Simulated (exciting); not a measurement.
**Core excitons at the Ti L₂,₃ edge of TiO2 (Anatase)**

Wanted: the near-edge spectrum and the bound core excitons at the Ti L₂,₃ edge of TiO2 (Anatase). The measurement to meet: electron-yield XAS at XFEL on anatase nanoparticles, reported in Direct and real-time observation of hole transport dynamics in anatase TiO2 using X-ray free-electron laser (pmc:9085873, 2022), with peak 1 at 458 eV, peak 2 at 459.6 eV, peak 3 at 460.7 eV, peak 4 at 463.1 eV and peak 5 at 465 eV.

Calculated with exciting sodium; X-ray absorption, core-level Bethe-Salpeter equation, exchange and statically screened direct term, Tamm-Dancoff, all-electron LAPW+lo LDA, spinor conduction states.

## (1) Set-up

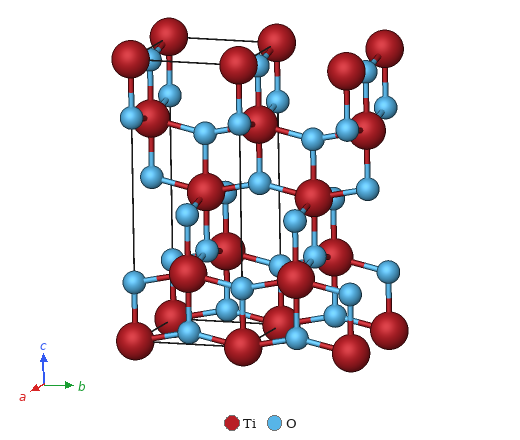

The starting structure, seen slightly off an axis (titanium red, oxygen blue). 1×2×1 cells are drawn. This picture shows the conventional cell, with its axes. Some periodic images of atoms are drawn too.

As a file:

```cif
data_structure
_symmetry_space_group_name_H-M 'I4_1/amd:1'
_symmetry_Int_Tables_number 141
_cell_length_a 3.7842
_cell_length_b 3.7842
_cell_length_c 9.5146
_cell_angle_alpha 90.000
_cell_angle_beta 90.000
_cell_angle_gamma 90.000
_cell_volume 136.25
loop_
_atom_site_label
_atom_site_type_symbol
_atom_site_symmetry_multiplicity
_atom_site_Wyckoff_symbol
_atom_site_fract_x
_atom_site_fract_y
_atom_site_fract_z
_atom_site_occupancy
Ti1 Ti 4 a 0.00000 0.50000 0.25000 1
O1 O 8 e 0.50000 0.50000 0.29190 1
```

Differences between curves are given as r.m.s. difference over r.m.s. height.

## (2) Ground state

The species files are the program's own, with muffin-tin radii set in the input.

input.xml

```
<input>
  <title>TiO2</title>
  <structure speciespath="." autormt="false" epslat="1.0e-5">
    <crystal>
      <basevect>-3.5755507997 3.5755507997 8.9899940910</basevect>
      <basevect>3.5755507997 -3.5755507997 8.9899940910</basevect>
      <basevect>3.5755507997 3.5755507997 -8.9899940910</basevect>
    </crystal>
    <species speciesfile="Ti.xml" rmt="2.055">
      <atom coord="0.7500000000 0.2500000000 0.5000000000"/>
      <atom coord="0.0000000000 0.0000000000 0.0000000000"/>
    </species>
    <species speciesfile="O.xml" rmt="1.490">
      <atom coord="0.7919000000 0.7919000000 0.0000000000"/>
      <atom coord="0.5419000000 0.0419000000 0.5000000000"/>
      <atom coord="0.9581000000 0.4581000000 0.5000000000"/>
      <atom coord="0.2081000000 0.2081000000 0.0000000000"/>
    </species>
  </structure>
  <groundstate do="fromscratch" xctype="LDA_PW" ngridk="4 4 4" rgkmax="7" gmaxvr="15" nempty="8" swidth="0.001" maxscl="100" epsengy="1e-5">
    <spin spinorb="true"/>
  </groundstate>
</input>
```

Command:

```
$ OMP_NUM_THREADS=1 mpirun -n 8 exciting
```

Numbers of over 12 decimals in the logs are rounded to 6 here.

Log:

```text
EXCITING SODIUM started
********************************************************************************
* Ground-state run starting from atomic densities                              *
********************************************************************************
+ Starting initialization                                                      +
[... lattice and species ...]
 Spin treatment                             :    spin-polarised
 Spin-orbit coupling is included
[...]
valence-band maximum at    7      0.5000  0.5000  0.0000
     conduction-band minimum at    1      0.0000  0.0000  0.0000
+ Self-consistent loop stopped                                                 +
 STATE.OUT is written
********************************************************************************
* Groundstate module stopped                                                   *
********************************************************************************
 Total time spent (seconds)                 :       108.10
| EXCITING SODIUM stopped                                                      =
[key lines of the parts left out:]
Total energy                               :     -2003.66029390
Fermi energy                               :         0.14377524
```

The job ended after 1.8 min (8 MPI ranks of Arm Neoverse V1, shared host).

The mesh shows a gap of 2.04 eV. Core levels (Dirac, from the valence top):

```csv
atom,level,energy (eV)
Ti,1s1/2,-4848.7
Ti,2s1/2,-529.4
Ti,2p1/2,-441.7
Ti,2p3/2,-435.9
O,1s1/2,-500.1
```

## (3) A richer basis for the empty states

Each species file gets more local orbitals, built from u and its energy derivative at 0.15 Ha and u at 0.9 Ha.

input.xml is that of step 2.

SPECIES.xml, added lines

```
<lo l="L">  <!-- L = 0, 1, 2 -->
  <wf matchingOrder="0" trialEnergy="0.1500" searchE="false"/>
  <wf matchingOrder="1" trialEnergy="0.1500" searchE="false"/>
  <wf matchingOrder="0" trialEnergy="0.9000" searchE="false"/>
</lo>
```

Command:

```
$ OMP_NUM_THREADS=1 mpirun -n 8 exciting
```

Log:

```text
EXCITING SODIUM started
********************************************************************************
* Ground-state run starting from atomic densities                              *
********************************************************************************
+ Starting initialization                                                      +
[... lattice and species ...]
 Spin treatment                             :    spin-polarised
 Spin-orbit coupling is included
[...]
valence-band maximum at    7      0.5000  0.5000  0.0000
     conduction-band minimum at    1      0.0000  0.0000  0.0000
+ Self-consistent loop stopped                                                 +
 STATE.OUT is written
********************************************************************************
* Groundstate module stopped                                                   *
********************************************************************************
 Total time spent (seconds)                 :       113.21
| EXCITING SODIUM stopped                                                      =
[key lines of the parts left out:]
Total energy                               :     -2003.66337849
Fermi energy                               :         0.14443712
```

It took 1.9 min on 8 MPI ranks.

Against the first ground state the total energy moves by -14 meV an atom and the gap by 0.00 eV.

## (4) Screening, kernels and BSE for Ti atom 1

The absorber has 4 O at 1.93 Å and 2 O at 1.98 Å (distorted octahedral, site symmetry -4m2).

input.xml, as its differences from that of step 3:

```diff
@@ -19,5 +19,21 @@
   </structure>
-  <groundstate do="fromscratch" xctype="LDA_PW" ngridk="4 4 4" rgkmax="7" gmaxvr="15" nempty="8" swidth="0.001" maxscl="100" epsengy="1e-5">
+  <groundstate do="skip" xctype="LDA_PW" ngridk="4 4 4" rgkmax="7" gmaxvr="15" nempty="8" swidth="0.001" maxscl="100" epsengy="1e-5">
     <spin spinorb="true"/>
   </groundstate>
+  <xs xstype="BSE" ngridk="2 2 2" ngridq="2 2 2" vkloff="0.097 0.273 0.493" rgkmax="7" nempty="17" gqmax="4.5" lmaxapwwf="5" lmaxemat="3" broad="0.00919" tevout="true">
+    <energywindow intv="15.653 16.819" points="381"/>
+    <screening screentype="full" nempty="60"/>
+    <BSE xas="true" xasspecies="1" xasatom="1" xasedge="L23" bsetype="singlet" nstlxas="1 26"/>
+    <qpointset>
+      <qpoint>0 0 0</qpoint>
+    </qpointset>
+    <plan>
+      <doonly task="xsgeneigvec"/>
+      <doonly task="writepmatxs"/>
+      <doonly task="scrgeneigvec"/>
+      <doonly task="scrwritepmat"/>
+      <doonly task="screen"/>
+      <doonly task="scrcoulint"/>
+    </plan>
+  </xs>
 </input>
```

input.xml for the exchange start (cutoff and plan only)

```
  gqmax="3.9"
  <plan>
    <doonly task="exccoulint"/>
  </plan>
```

input.xml for the last start (plan only)

```
  <plan>
    <doonly task="bse"/>
  </plan>
```

Command:

```
$ OMP_NUM_THREADS=1 mpirun -n 8 exciting
$ OMP_NUM_THREADS=1 mpirun -n 8 exciting
$ OMP_NUM_THREADS=8 exciting
```

Log:

```text
| EXCITING SODIUM started for task xsgeneigvec ( 301)                          =
One-shot GS runs for BSE calculations
One-shot GS runs for k+qmt/2 grids
Info(xsgeneigvec): Generating eigenvectors for Q-point      1
Info(xsgeneigvec): Generation of eigenvectors finished
| EXCITING SODIUM started for task writepmatxs ( 320)                          =
Info(writepmatxs): Momentum matrix elements finished
| EXCITING SODIUM started for task scrgeneigvec ( 401)                         =
One-shot GS runs for BSE calculations
One-shot GS runs for k+qmt/2 grids
[...]
Info(setup_bse_block): Setting up RR part of hamiltonian
Info(setup_bse_block): Singlet spin state
Info(bse): Diagonalizing RR Hamiltonian (TDA)
Info(bse): Invoking Lapack routine ZHEEVR
      1248 eigen solutions found in the interval:
         i1=       1 i2=    1248
Info(bse): Writing excition energies and oscillator strengths to text file.
Info(makespectrum_dist): Making spectrum using formula for coupling with time reversed AR basis.
Info(makespectrum_dist): Using formalism for vanishing momentum transfer.
Info(writederived): Writing quantities derived from the macroscopic dielectric function.
Info(bselauncher): Spectrum finished for iqmt=  1
Info(bselauncher): All done for BSE type singlet
```

Wall time 45 min (8 MPI ranks).

WARNINGS.OUT says: Warning(modbse): BSE calculation of spin-unpolarized systems is experimental.

Wall time by task: xsgeneigvec 7.9 s, writepmatxs 6.9 s, scrgeneigvec 7.4 s, scrwritepmat 3.7 s, screen 3.4 min, scrcoulint 50 s, exccoulint 40 min, bse 1.7 s.

The Ti L₂,₃ spectrum of Ti atom 1 (energy from the Kohn–Sham onset, core level to the lowest empty state found on the meshes used, 437.93 eV; the ground-state mesh sets it, and the shifted mesh has its lowest transition 0.78 eV above it; Im ε scaled to the maximum of the singlet run; cut below the end of the band set):

```csv
E (eV),isotropic,ε ⊥ c,ε ∥ c
-4.75,0.02,0.01,0.02
-4.50,0.02,0.02,0.02
-4.25,0.02,0.02,0.02
-4.00,0.03,0.03,0.03
-3.75,0.04,0.04,0.04
-3.50,0.06,0.06,0.07
-3.25,0.11,0.10,0.12
-3.00,0.20,0.18,0.23
-2.75,0.37,0.34,0.42
-2.50,0.65,0.63,0.69
-2.25,0.43,0.45,0.37
-2.00,0.20,0.21,0.18
-1.75,0.15,0.15,0.14
-1.50,0.17,0.18,0.15
-1.25,0.28,0.30,0.24
-1.00,0.56,0.62,0.46
-0.75,1.00,0.98,1.02
-0.50,0.61,0.53,0.78
-0.25,0.26,0.23,0.32
0.00,0.15,0.14,0.17
0.25,0.12,0.11,0.13
0.50,0.13,0.12,0.14
0.75,0.13,0.14,0.13
1.00,0.14,0.16,0.12
1.25,0.14,0.16,0.10
1.50,0.12,0.14,0.07
1.75,0.09,0.10,0.06
2.00,0.08,0.08,0.06
2.25,0.08,0.08,0.08
2.50,0.12,0.12,0.13
2.75,0.24,0.22,0.26
3.00,0.52,0.47,0.60
3.25,0.65,0.69,0.58
3.50,0.32,0.34,0.27
3.75,0.18,0.19,0.16
4.00,0.14,0.15,0.13
4.25,0.16,0.17,0.14
4.50,0.28,0.31,0.23
4.75,0.59,0.63,0.52
5.00,0.56,0.50,0.68
5.25,0.23,0.21,0.29
5.50,0.12,0.11,0.14
5.75,0.08,0.07,0.09
6.00,0.07,0.06,0.07
6.25,0.07,0.07,0.08
6.50,0.08,0.08,0.07
6.75,0.09,0.10,0.07
7.00,0.09,0.10,0.06
7.25,0.07,0.08,0.04
7.50,0.04,0.05,0.03
7.75,0.03,0.04,0.02
8.00,0.02,0.02,0.02
8.25,0.02,0.02,0.02
8.50,0.02,0.02,0.02
8.75,0.02,0.02,0.02
9.00,0.02,0.02,0.03
9.25,0.02,0.02,0.03
9.50,0.02,0.02,0.03
```

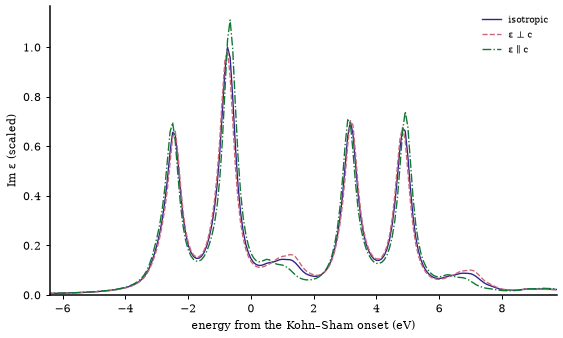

The Ti L₂,₃ edge of Ti atom 1.

Maxima (height): -2.5 eV (0.66), -0.7 eV (1.00), 3.2 eV (0.70) and 4.8 eV (0.67).

The Hamiltonian has 1248 rows. The lowest groups of eigenvalues and the brightest ones, on the scale above (the program counts from the shifted mesh's onset, 0.78 eV higher). Core spinors bring spin-forbidden partners, so dark means forbidden by spin or by symmetry, and the shifted mesh splits states that symmetry would keep together:

```csv
energy (eV),states within 10 meV,relative strength
-3.156,1,3.7e-4
-3.121,1,0.0086
-3.060,1,0.026
-3.032,1,0.033
-2.989,2,0.0035
-2.971,2,0.0088
-2.769,3,0.073
-2.409,1,0.59
-0.812,1,0.85
-0.722,1,0.87
-0.654,1,1.00
4.783,1,0.56
4.883,1,0.56
4.932,1,0.66
```

## (5) Independent particles

input.xml, as its differences from that of step 4:

```diff
@@ -25,3 +25,3 @@
     <screening screentype="full" nempty="60"/>
-    <BSE xas="true" xasspecies="1" xasatom="1" xasedge="L23" bsetype="singlet" nstlxas="1 26"/>
+    <BSE xas="true" xasspecies="1" xasatom="1" xasedge="L23" bsetype="IP" nstlxas="1 26"/>
     <qpointset>
@@ -30,8 +30,3 @@
     <plan>
-      <doonly task="xsgeneigvec"/>
-      <doonly task="writepmatxs"/>
-      <doonly task="scrgeneigvec"/>
-      <doonly task="scrwritepmat"/>
-      <doonly task="screen"/>
-      <doonly task="scrcoulint"/>
+      <doonly task="bse"/>
     </plan>
```

Command:

```
$ OMP_NUM_THREADS=8 exciting
```

Log:

```text
| EXCITING SODIUM started for task bse ( 445)                                  =
Info(bselauncher): Init time:    0.601315
Info(bselauncher): Setting up and diagonalizing BSE Hamiltonian.
Info(bselauncher): Using momentum transfer vectors from list :   1 to  1
Info(bselauncher): Distributing qmt-points over   1 processes.
Info(bselauncher): BSE type: IP
Info(bselauncher): Momentum transfer list index: iqmt=  1
Info(bselauncher): Momentum transfer: vqmtl=   0.000   0.000   0.000
Info(bse): Inspecting occupations...
Info(setranges_modxs): Number of non-reduced k-points:        8
[...]
highest unoccupied state:  74
  Opening gap with a scissor of:      0.000/H      0.000/eV
Info(select_transitions): Number of participating transitions:    1248
Info(bse): Selecting transitions...
Info(bse):bsegap (eV):   438.708921
Info(bse): IP requested, nothing much to do
Info(bse): Writing excition energies and oscillator strengths to text file.
Info(makespectrum_dist): Making spectrum using formula for coupling with time reversed AR basis.
Info(makespectrum_dist): Using formalism for vanishing momentum transfer.
Info(writederived): Writing quantities derived from the macroscopic dielectric function.
Info(bselauncher): Spectrum finished for iqmt=  1
Info(bselauncher): All done for BSE type IP
```

The job ended after 1.5 s (8 threads).

Maxima (height): 1.6 eV (0.67), 4.3 eV (0.39) and 7.3 eV (0.34). The spectrum differs from the singlet run by 100 % r.m.s. The highest maximum lies at 1.6 eV (0.67), against -0.7 eV (1.00).

## (6) Exchange alone

input.xml, as its differences from that of step 5:

```diff
@@ -25,3 +25,3 @@
     <screening screentype="full" nempty="60"/>
-    <BSE xas="true" xasspecies="1" xasatom="1" xasedge="L23" bsetype="IP" nstlxas="1 26"/>
+    <BSE xas="true" xasspecies="1" xasatom="1" xasedge="L23" bsetype="RPA" nstlxas="1 26"/>
     <qpointset>
```

Command:

```
$ OMP_NUM_THREADS=8 exciting
```

Log:

```text
| EXCITING SODIUM started for task bse ( 445)                                  =
Info(bselauncher): Init time:    0.599752
Info(bselauncher): Setting up and diagonalizing BSE Hamiltonian.
Info(bselauncher): Using momentum transfer vectors from list :   1 to  1
Info(bselauncher): Distributing qmt-points over   1 processes.
Info(bselauncher): BSE type: RPA
Info(bselauncher): Momentum transfer list index: iqmt=  1
Info(bselauncher): Momentum transfer: vqmtl=   0.000   0.000   0.000
Info(bse): Inspecting occupations...
Info(setranges_modxs): Number of non-reduced k-points:        8
[...]
Info(setup_bse_block): Setting up RR part of hamiltonian
Info(setup_bse_block): Using RPA approximation
Info(bse): Diagonalizing RR Hamiltonian (TDA)
Info(bse): Invoking Lapack routine ZHEEVR
      1248 eigen solutions found in the interval:
         i1=       1 i2=    1248
Info(bse): Writing excition energies and oscillator strengths to text file.
Info(makespectrum_dist): Making spectrum using formula for coupling with time reversed AR basis.
Info(makespectrum_dist): Using formalism for vanishing momentum transfer.
Info(writederived): Writing quantities derived from the macroscopic dielectric function.
Info(bselauncher): Spectrum finished for iqmt=  1
Info(bselauncher): All done for BSE type RPA
```

Elapsed: 3 s, on 8 threads.

Maxima (height): 1.8 eV (0.36), 2.5 eV (0.36), 5.4 eV (0.41) and 7.5 eV (0.45). The spectrum differs from the independent-particle run by 52 % r.m.s. The highest maximum lies at 7.5 eV (0.45), against 1.6 eV (0.67).

## (7) Direct term alone

input.xml, as its differences from that of step 6:

```diff
@@ -25,3 +25,3 @@
     <screening screentype="full" nempty="60"/>
-    <BSE xas="true" xasspecies="1" xasatom="1" xasedge="L23" bsetype="RPA" nstlxas="1 26"/>
+    <BSE xas="true" xasspecies="1" xasatom="1" xasedge="L23" bsetype="triplet" nstlxas="1 26"/>
     <qpointset>
```

Command:

```
$ OMP_NUM_THREADS=8 exciting
```

Log:

```text
| EXCITING SODIUM started for task bse ( 445)                                  =
Info(bselauncher): Init time:    0.598968
Info(bselauncher): Setting up and diagonalizing BSE Hamiltonian.
Info(bselauncher): Using momentum transfer vectors from list :   1 to  1
Info(bselauncher): Distributing qmt-points over   1 processes.
Info(bselauncher): BSE type: triplet
Info(bselauncher): Momentum transfer list index: iqmt=  1
Info(bselauncher): Momentum transfer: vqmtl=   0.000   0.000   0.000
Info(bse): Inspecting occupations...
[...]
Info(setup_bse_block): Setting up RR part of hamiltonian
Info(setup_bse_block): Triplet spin state
Info(bse): Diagonalizing RR Hamiltonian (TDA)
Info(bse): Invoking Lapack routine ZHEEVR
      1248 eigen solutions found in the interval:
         i1=       1 i2=    1248
Info(bse): Writing excition energies and oscillator strengths to text file.
Info(makespectrum_dist): Making spectrum using formula for coupling with time reversed AR basis.
Info(makespectrum_dist): Using formalism for vanishing momentum transfer.
Info(writederived): Writing quantities derived from the macroscopic dielectric function.
Info(bselauncher): Spectrum finished for iqmt=  1
Info(bselauncher): All done for BSE type triplet
```

Wall time 3 s (8 threads).

Maxima (height): -3.0 eV (1.23), -1.2 eV (0.79), 2.8 eV (0.57) and 4.6 eV (0.36). Against the singlet run the r.m.s. difference is 91 %. Moving the earlier curve by -0.4 eV leaves 54 %. The highest maximum lies at -3.0 eV (1.23), against -0.7 eV (1.00).

(Part 1 of 2 ends here.)

[Banner, clock and machine lines of the logs are left out without a mark of their own.]

[Logs are printed without paths, hosts, clocks, repeated set-up lines and the standing remarks that a program may print on its own settings, such as how far it seeks lower states.]

[Hosts, paths, dates, database ids (printed as entryN), source tags and the programs' standing remarks are cut or masked in the printed files.]
